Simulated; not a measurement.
# Pt interstitial in Rb₂PtF₆: how the atoms around it move

A Pt interstitial in Rb₂PtF₆, a crystal with space group P3̄m1: charge state +1, in a supercell of 55 atoms whose total spin moment was set to 1 μB. The atoms were relaxed with PBEsol.

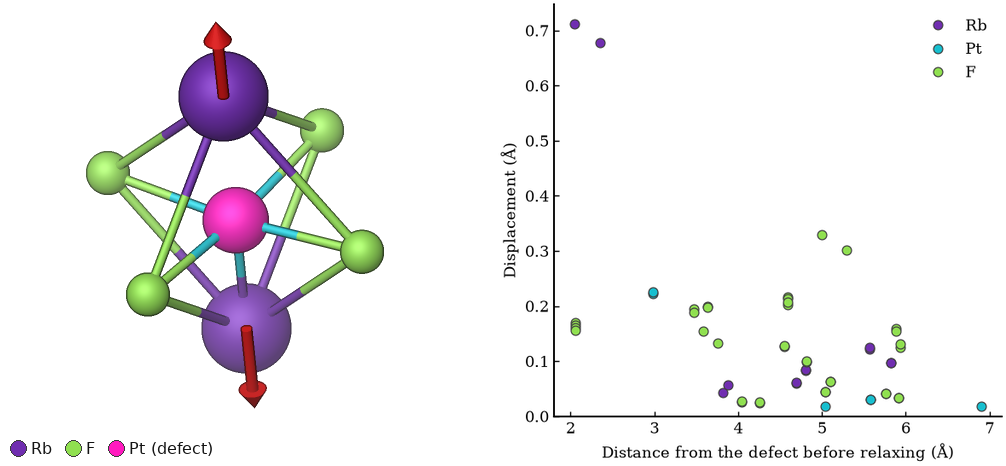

Left: the surroundings of the defect before relaxing, with arrows 2 times as long as the displacements. Right: how far each other atom moves.

The nearest neighbours of the Pt atom are one Rb and four F. Their distance from it grows from 2.05 to 2.29 Å on average. They don't all do so alike: afterwards they lie between 2.13 and 2.89 Å away. One Rb from farther out comes as near as that, 2.89 Å away. Pt itself leaves the site's centre by 0.13 Å. The largest displacement of another atom is 0.71 Å; beyond 4.8 Å, half the shortest distance between a defect and its periodic image, no atom moves by more than 0.33 Å.

Cost of the run (relaxation of atoms, PBEsol, spin-polarised, Rb12Pt7F36, 55 atoms, charge +1, k-mesh 1×1×1, cutoff 420 eV): 3.9 min of wall time on 4 threads of Arm Neoverse V1, shared host.
